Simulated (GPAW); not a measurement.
# Momentum dependence of losses in Si

Si (space group Fd3̄m, No. 227), a = 5.427 Å. GPAW computed the loss function with LDA in the random-phase approximation, with local fields, on 10 × 10 × 10 k-points and with Lorentzian lines of 0.40 eV full width. Each curve belongs to one momentum that the fast electron hands over, and is widened by a Gaussian of 0.8 eV, much as a spectrometer would do.

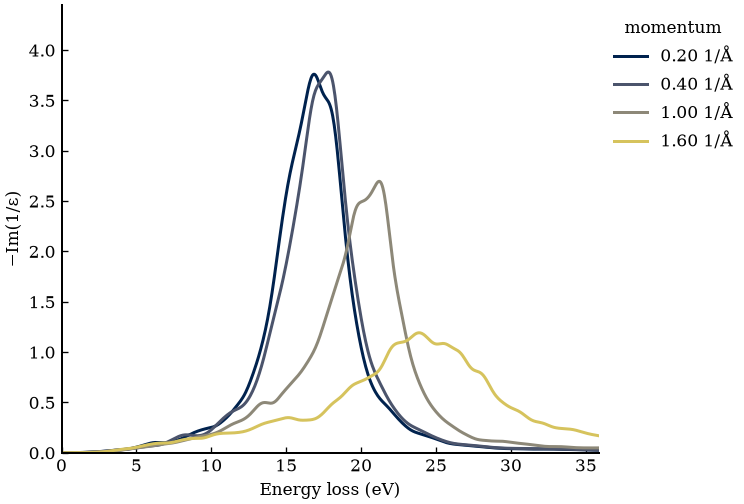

| momentum (1/Å) | highest point (eV) | its height |
| --- | --- | --- |
| 0.20 | 16.9 | 3.76 |
| 0.40 | 17.8 | 3.78 |
| 1.00 | 21.2 | 2.70 |
| 1.60 | 23.9 | 1.19 |

The highest point moves up with momentum, from 16.9 to 23.9 eV. Such a step can come from weight that passes from one maximum to another, rather than from one excitation that shifts. The momentum points along a body diagonal of the cube.

The run also holds a curve at 2.41 1/Å, not shown here: the loss there is too flat to have a clear peak. Small ripples in the curves can come from the mesh.

The crystal structure behind this run, an ordinary form of Si, was measured under non-ambient conditions.

The run (GPAW, whole script, LDA, Si, 2 atoms, k-mesh 10×10×10, cutoff 450 eV, screening cutoff 50 eV) took 7.7 s on 4 MPI ranks of AMD EPYC 9R45 (Zen 5), shared host.
